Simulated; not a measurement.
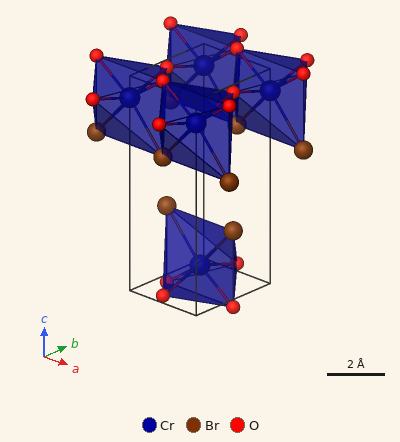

The structure as given in the input (polyhedral view of the cell of the calculation, seen at an oblique angle; polyhedra are completed across the faces of the cell). An atom can appear more than once, as a periodic image.

# Single-point calculation, with input and output: CrBrO

System: CrBrO (6 atoms in the cell).
Method: DFT PBEsol, scalar-relativistic, plane waves, PAW, spin-polarised.

The structure derives from an entry of the Crystallography Open Database. Figures and captions count atoms from 1; the log counts them from 0 in places.

Input file
```yaml
crystal:
  lattice:
    - [3.232, 0.0, 0.0]
    - [0.0, 3.863, 0.0]
    - [0.0, 0.0, 8.36]
  atoms:
    - { symbol: Cr, position: [0.5, 0.5, 0.102], spin: 3.0 }
    - { symbol: Cr, position: [0.0, 0.0, 0.898], spin: 3.0 }
    - { symbol: Br, position: [0.0, 0.5, 0.32] }
    - { symbol: Br, position: [0.5, 0.0, 0.68] }
    - { symbol: O, position: [0.0, 0.5, 0.965] }
    - { symbol: O, position: [0.5, 0.0, 0.035] }
basis:
  ecutwfc: 420
kpoints:
  mp_grid: { grid: [6, 6, 2] }
hamiltonian:
  xc: pbesol
scf:
  occupations: { method: gaussian, width: 0.1 }
output:
  forces: true
  stress: true
  eigenvalues: true
  populations: true
magnetization:
  spin_polarized: true
```

Run on 1 thread of Intel Xeon @ 2.60GHz (Ice Lake), 24 GiB of memory available, shared host.

Command:
```bash
dft run input.yaml --threads 1 --pin off --max-ram 2560MiB --backend cpu --events-out ev --progress --plain --runs-dir out
```

The program's output
```
Engine: dft, x86_64-unknown-linux-gnu
Pseudopotentials: kind: paw
Pseudopotential: Cr, paw, valence charge 14, recommended cutoff 420 eV (normal), Cr.paw
Pseudopotential: Br, paw, valence charge 7, recommended cutoff 420 eV (normal), Br.paw
Pseudopotential: O, paw, valence charge 6, recommended cutoff 420 eV (normal), O.paw
Functional definition: PBEsol
  exchange = pbesol_x
  correlation = pbesol_c
Crystal: 6 atoms, lattice volume = 104.376 Å³
Basis set: ecut = 420 eV, 2061 PW (Γ), exchange–correlation on 48×54×120 points (8 copies of the dense FFT grid, shifted against one another)
Bands: 36, of which v1, the nominal top of the filled ones, is band 27 counted from 1 (26 counted from 0)
Symmetry: 8 space group operations
Space group: Pmmn (ITA 59), of the structure as read, at distance tolerance 4.7e-5 Å
Magnetic group: BNS 59.405 (UNI 503), of the structure as read, at distance tolerance 4.7e-5 Å
k-points: 32 of 72
Non-local potential: Cr, projectors of the file, l = 0: 3, l = 1: 2, l = 2: 3, l = 3: 1
Non-local potential: Br, projectors of the file, l = 0: 2, l = 1: 2, l = 2: 2
Non-local potential: O, projectors of the file, l = 0: 2, l = 1: 2, l = 2: 1
PAW form: soft (Blöchl's): semilocal exchange-correlation on the pseudo side does not see the compensation charge
PAW frozen core: Cr, regenerated for the run's functional, and the local potential with it (the file was generated under x = pbe(κ = 0.804, μ = 0.2195149727645171), c = pbe(β = 0.06672455060314922))
PAW frozen core: Br, regenerated for the run's functional, and the local potential with it (the file was generated under x = pbe(κ = 0.804, μ = 0.2195149727645171), c = pbe(β = 0.06672455060314922))
PAW frozen core: O, regenerated for the run's functional, and the local potential with it (the file was generated under x = pbe(κ = 0.804, μ = 0.2195149727645171), c = pbe(β = 0.06672455060314922))
PAW one-centre angular grid: Cr, 590 points (default); XC on 64 Gauss nodes
PAW one-centre angular grid: Br, 110 points (default); XC on 64 Gauss nodes
PAW one-centre angular grid: O, 110 points (default); XC on 64 Gauss nodes
Initial density: superposition of atomic densities (chi_scale 0.1, normalization cell, long waves kept (reshape's long-wave potential 0.02 eV rms))
Starting moments: Σ|m| = 6 μB on 2 of 6 sites
Initial wavefunctions: pseudopotential atomic-orbital guess
Functional: x = pbesol(κ = 0.804, μ = 0.12345679012345678), c = pbesol(β = 0.046)
iter 1 solved again at ethr=2.44e-3 eV; its pass at ethr=3.10e-3 eV (dr2=1.32e0 eV) is discarded
SCF iter   1: F=—  HF=-13296.589034 eV  |F-HF|=—  |Δ(HF+E_count)|=         —  Δρ=3.51e-2 (↑3.51e-2 ↓2.88e-2)  dr2=1.35e0  dr2_m=6.28e-1  M=6.000 μB ∫|m|=6.195 μB  β_m=0.30  ethr=2.44e-3  ⟨swp⟩=1.0  Hψ=12174  notcnv=0
Mixer restart at iter 1: flushing history
preconditioner: auto → Kerker (q_TF=auto, 2.444 Å⁻¹)  [metal: Δε(μ)=0.074 eV  Ē_g=9.697 eV  σ=0.100 eV  W_gap=0.38  n_scr=22 (ndim 8)  ℏωp=22.4 eV  f_vac=0.063  D(μ)=0.41/eV (n_scr^D=2)]
spin=Collinear: Kerker preconditioning applied to the charge; magnetization (m = ρ↑ − ρ↓) channel mixes plain (no charge-response kernel on spin).
SCF iter   2: F=—  HF=-13296.303338 eV  |F-HF|=—  |Δ(HF+E_count)|=   2.86e-1  Δρ=2.56e-2 (↑2.56e-2 ↓2.16e-2)  dr2=9.05e-1  dr2_m=3.39e-1  M=6.000 μB ∫|m|=6.207 μB  β_m=0.65  ethr=2.44e-3  ⟨swp⟩=2.0  Hψ=2840  notcnv=0
SCF iter   3: F=—  HF=-13296.061769 eV  |F-HF|=—  |Δ(HF+E_count)|=   2.42e-1  Δρ=2.46e-3 (↑2.46e-3 ↓2.41e-3)  dr2=5.82e-2  dr2_m=5.25e-4  M=6.000 μB ∫|m|=6.226 μB  β_m=0.76  ethr=1.68e-3  ⟨swp⟩=2.9  Hψ=4183  notcnv=0  defer=1
SCF iter   4: F=—  HF=-13296.054891 eV  |F-HF|=—  |Δ(HF+E_count)|=   6.88e-3  Δρ=2.17e-3 (↑2.17e-3 ↓1.51e-3)  dr2=4.05e-2  dr2_m=2.61e-4  M=6.000 μB ∫|m|=6.216 μB  β_m=0.74  ethr=1.08e-4  ⟨swp⟩=2.1  Hψ=4083  notcnv=0  defer=21
SCF iter   5: F=—  HF=-13296.051670 eV  |F-HF|=—  |Δ(HF+E_count)|=   3.22e-3  Δρ=7.66e-4 (↑7.66e-4 ↓6.61e-4)  dr2=1.56e-2  dr2_m=1.20e-5  M=6.000 μB ∫|m|=6.214 μB  β_m=0.81  ethr=7.50e-5  ⟨swp⟩=2.6  Hψ=3538  notcnv=0  defer=16
SCF iter   6: F=—  HF=-13296.051000 eV  |F-HF|=—  |Δ(HF+E_count)|=   6.69e-4  Δρ=4.50e-4 (↑4.50e-4 ↓3.94e-4)  dr2=3.71e-3  dr2_m=2.99e-5  M=6.000 μB ∫|m|=6.211 μB  β_m=0.90  ethr=2.89e-5  ⟨swp⟩=1.7  Hψ=2750  notcnv=0  defer=60
SCF iter   7: F=—  HF=-13296.051043 eV  |F-HF|=—  |Δ(HF+E_count)|=   4.24e-5  Δρ=3.13e-4 (↑2.83e-4 ↓3.13e-4)  dr2=4.81e-4  dr2_m=1.48e-6  M=6.000 μB ∫|m|=6.211 μB  β_m=0.95  ethr=6.87e-6  ⟨swp⟩=2.0  Hψ=3098  notcnv=0  defer=76
SCF iter   8: F=—  HF=-13296.051086 eV  |F-HF|=—  |Δ(HF+E_count)|=   4.31e-5  Δρ=1.18e-4 (↑1.18e-4 ↓9.98e-5)  dr2=5.89e-5  dr2_m=3.22e-7  M=6.000 μB ∫|m|=6.212 μB  β_m=0.96  ethr=8.91e-7  ⟨swp⟩=2.0  Hψ=3205  notcnv=0  defer=77
SCF iter   9: F=—  HF=-13296.051105 eV  |F-HF|=—  |Δ(HF+E_count)|=   1.95e-5  Δρ=1.12e-4 (↑1.12e-4 ↓4.95e-5)  dr2=2.80e-5  dr2_m=1.13e-6  M=6.000 μB ∫|m|=6.212 μB  β_m=0.98  ethr=1.09e-7  ⟨swp⟩=2.1  Hψ=3921  notcnv=0  defer=78
SCF iter  10: F=—  HF=-13296.051104 eV  |F-HF|=—  |Δ(HF+E_count)|=   9.72e-7  Δρ=2.16e-5 (↑2.16e-5 ↓1.30e-5)  dr2=1.08e-6  dr2_m=5.54e-8  M=6.000 μB ∫|m|=6.212 μB  β_m=0.99  ethr=5.19e-8  ⟨swp⟩=2.2  Hψ=3953  notcnv=0  defer=78
SCF iter  11: F=—  HF=-13296.051105 eV  |F-HF|=—  |Δ(HF+E_count)|=   3.97e-7  Δρ=4.97e-6 (↑4.97e-6 ↓3.22e-6)  dr2=7.07e-8  dr2_m=2.23e-9  M=6.000 μB ∫|m|=6.212 μB  β_m=0.99  ethr=2.00e-9  ⟨swp⟩=2.7  Hψ=3918  notcnv=0  defer=77
SCF iter  12: F=-13296.051105 eV  HF=-13296.051105 eV  |F-HF|=1.15e-9  |Δ(HF+E_count)|=   6.60e-8  Δρ=1.11e-6 (↑1.11e-6 ↓1.04e-6)  dr2=6.02e-9  dr2_m=4.25e-11  M=6.000 μB ∫|m|=6.212 μB  ethr=1.31e-10  ⟨swp⟩=8.3  Hψ=9227  notcnv=0
SCF 1 converged in 12 iterations: F = -13296.051105 eV  dr2 = 6.02e-9
  greatest PAW one-centre occupation: 1.000 electrons in one spin orbital (limit 2), on the Cr atom at site 1 (counted from 0), in its partial waves of l = 0
```

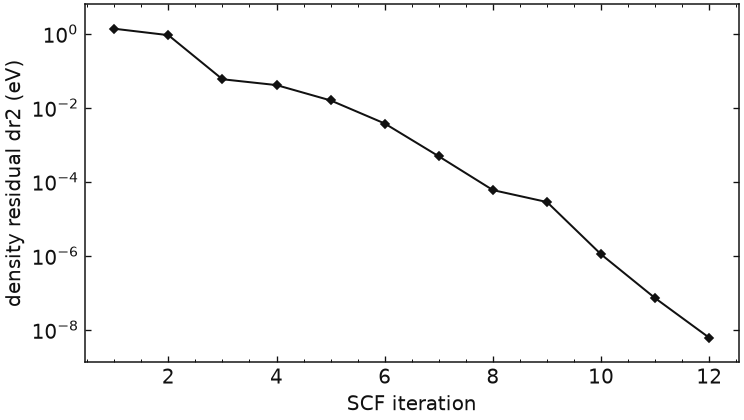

Convergence of the self-consistent field: density residual dr2 against the SCF iteration. The residual falls at every step.

```
SCF converged after 12 iterations
Magnetization: 6.0000 μB (30.0000 up, 24.0000 down)
Absolute magnetization: 6.2105 μB (∫|ρ↑−ρ↓|, with the PAW one-centre terms)
Spin contamination: 0.0588 ħ² per cell (⟨S²⟩ above its minimum at these occupations)
Per-site moments (μB) at R_I (Å): [(2.389889099617904, 0.817043062255748), (2.3898890996179043, 0.817043062255748), (0.004652979380213965, 1.0047478308157725), (0.004652979380214114, 1.0047478308157725), (0.0018699013715687762, 0.817043062255748), (0.0018699013715684388, 0.817043062255748)]
Free energy (F): -13296.051105 eV
Harris-Foulkes:  -13296.051105 eV  (|F-HF|=1.15e-9)
Internal energy: -13296.050388 eV  (E = F + TS)
E sigma→0 (E₀):  -13296.050746 eV
Entropy (-TS):   -0.000717 eV (-0.119 meV/atom)
Fermi energy:    7.815981 eV
--- Per-component energies (eV) ---
  E_band       = -653.135401
  E_kinetic    = 1298.348425
  E_local      = -8779.705855  (includes V_loc(G=0)·N_el)
  E_nonlocal   = 404.442388
  E_hartree    = 3871.940214
  E_xc         = -943.259191
  E_vxc        = -746.180290  (∫ρ·V_xc dr)
  E_paw        = -7047.532670  (= ΣΔE_a)
  E_vpaw       = -573.931178  (= ΣTr[D̂ρ^β])
  E_aug_tail   = 0.005665  (compensation charges beyond the density's cutoff)
  E_ewald      = -2100.864479
  E_core_change = 0.575115  (= ΣΔE_core)
  E_smearing   = -0.000717  (= −TS)
  E_closure    = -0.000000  (closes the sum)
  Σ components = -13296.051105   (vs F -13296.051105, Δ=0.00e0)
--- Forces (eV/Å), atoms counted from 1 ---
  atom   1  Cr     0.00000000    -0.00000000    -0.35879959
  atom   2  Cr     0.00000000     0.00000000     0.35879959
  atom   3  Br     0.00000000     0.00000000     0.23521611
  atom   4  Br     0.00000000    -0.00000000    -0.23521611
  atom   5  O      0.00000000    -0.00000000    -1.07748856
  atom   6  O      0.00000000     0.00000000     1.07748856
  max |Σ_I F_I| component: 0.00e0 eV/Å
--- Stress (GPa, compression-positive) ---
        3.230588       0.000000      -0.000000
        0.000000      -2.270719      -0.000000
       -0.000000      -0.000000       2.227242
  P = ⅓ Tr σ = 1.0624 GPa (10.624 kbar)
--- Band table (eV; the first three rows and the last of 64) ---
  k-point 0 ↑: bands = ["-65.5951", "-65.5793", "-37.0984", "-37.0862", "-37.0623", "-37.0455", "-37.0330", "-37.0054", "-12.7084", "-11.2664", "-8.2776", "-8.1609", "0.1674", "0.5203", "1.0299", "1.4163", "2.7926", "3.1399", "4.0649", "4.4495", "4.5586", "4.6813", "5.1845", "5.4484", "5.7803", "6.0417", "6.2934", "6.6725", "7.2765", "7.6298", "8.1937", "8.9624", "9.3344", "9.3705", "11.4294", "13.0006"]
  k-point 1 ↑: bands = ["-65.5951", "-65.5793", "-37.0984", "-37.0862", "-37.0623", "-37.0455", "-37.0330", "-37.0054", "-12.7079", "-11.2664", "-8.3553", "-8.0785", "0.1676", "0.3638", "1.0304", "1.5550", "2.7867", "3.5730", "4.0328", "4.0728", "4.4927", "4.6874", "5.2847", "5.4484", "5.6697", "6.0420", "6.2934", "6.6657", "7.1383", "7.7612", "8.0772", "9.0050", "9.2704", "9.4610", "12.5358", "12.6199"]
  k-point 2 ↑: bands = ["-65.5940", "-65.5803", "-37.1015", "-37.0833", "-37.0731", "-37.0481", "-37.0254", "-37.0043", "-12.5801", "-11.3153", "-8.2325", "-8.1312", "0.0259", "0.7994", "1.0783", "1.3706", "2.5435", "3.0774", "3.8134", "4.0869", "4.2209", "4.5162", "5.1866", "5.3399", "6.0697", "6.0941", "6.3828", "6.7755", "6.8589", "7.1140", "8.5022", "9.3632", "9.3764", "9.4077", "12.1918", "13.8099"]
  k-point 31 ↓: bands = ["-62.6376", "-62.6376", "-34.3380", "-34.3380", "-34.1332", "-34.1332", "-34.0920", "-34.0920", "-11.5127", "-11.5127", "-7.3936", "-7.3936", "0.1183", "0.1183", "2.2620", "2.2620", "2.7909", "2.7909", "3.0024", "3.0024", "3.9230", "3.9230", "4.5675", "4.5675", "8.8450", "8.8450", "9.2361", "9.2361", "9.7707", "9.7707", "10.3560", "10.3560", "10.9498", "10.9498", "13.6085", "13.6085"]
--- Löwdin populations: 6 sites ---
  site symbol       q [e]    m [muB]
     0     Cr     12.9902     2.9016
     1     Cr     12.9902     2.9016
     2     Br      7.1614     0.0304
     3     Br      7.1614     0.0304
     4      O      6.7083     0.0229
     5      O      6.7083     0.0229
  spilling = 0.005188 (of n_electrons = 54.000000)
```

File populations.tsv
```
# site	symbol	l	j	q_up	q_dn
# orbitals = lowdin
# n_electrons = 54.000000
# spilling = 0.005188
0	Cr	0_3S	-	0.996669	0.996742
0	Cr	0_4S	-	0.242993	0.205944
0	Cr	1_3P	-	2.996700	2.996697
0	Cr	2_3D	-	3.709557	0.844910
1	Cr	0_3S	-	0.996669	0.996742
1	Cr	0_4S	-	0.242993	0.205944
1	Cr	1_3P	-	2.996700	2.996697
1	Cr	2_3D	-	3.709557	0.844910
2	Br	0_4S	-	0.935465	0.930229
2	Br	1_4P	-	2.660428	2.635258
3	Br	0_4S	-	0.935465	0.930229
3	Br	1_4P	-	2.660428	2.635258
4	O	0_2S	-	0.882247	0.872507
4	O	1_2P	-	2.483378	2.470200
5	O	0_2S	-	0.882247	0.872507
5	O	1_2P	-	2.483378	2.470200
```

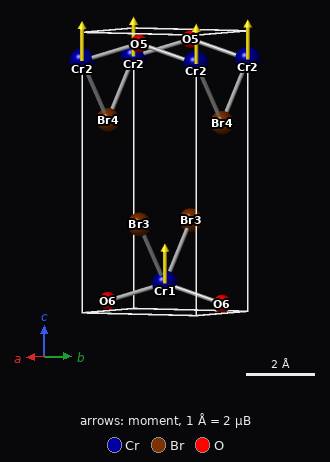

Magnetic moments of the sites as yellow arrows (ball-and-stick view of the cell of the calculation, seen at an oblique angle; atoms are numbered from 1 in the order of the input); small moments hardly show. The run is collinear, so the axis drawn is arbitrary. Site moments: Cr1, Cr2 (2.39 μB). They are counted near the atoms and needn't add up to the moment of the cell.

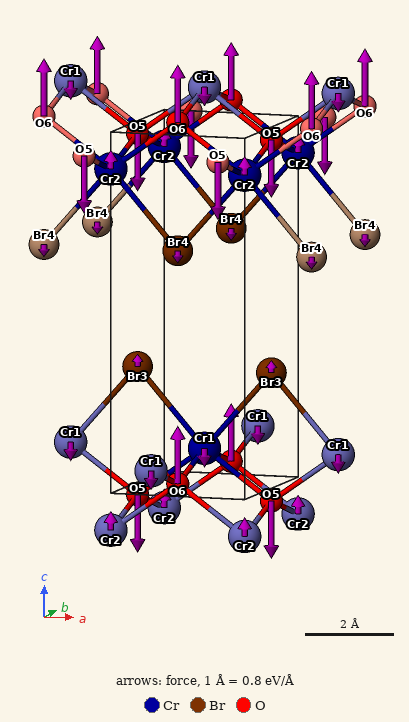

Forces on the atoms as pink arrows (ball-and-stick view of the cell of the calculation, seen slightly off an axis; neighbours outside the cell are drawn fainter; atoms are numbered from 1 in the order of the input). The largest act on O5, O6 (1.08 eV/Å); Cr1, Cr2 (0.36 eV/Å). The geometry is not a stationary point of this energy.

Key numbers

```json
{"quantity": "outcome", "value": "converged"}
{"quantity": "space group (tolerance 0.01 Å)", "value": "Pmmn (59)"}
{"quantity": "electrons treated", "value": "54"}
{"quantity": "free energy", "value": "−13296.0511 eV"}
{"quantity": "Fermi energy", "value": "7.816 eV"}
{"quantity": "gap on the k-point mesh", "value": "0.14 eV"}
{"quantity": "net moment of the cell", "value": "6.00 μB"}
{"quantity": "integrated absolute moment", "value": "6.21 μB"}
{"quantity": "pressure", "value": "1.06 GPa"}
{"quantity": "largest force (length of the vector)", "value": "1.077 eV/Å"}
{"quantity": "wall time", "value": "16 s"}
{"quantity": "peak memory", "value": "0.55 GiB"}
```

Semilocal DFT without U tends to delocalise the d electrons of such compounds and to underestimate the gap.
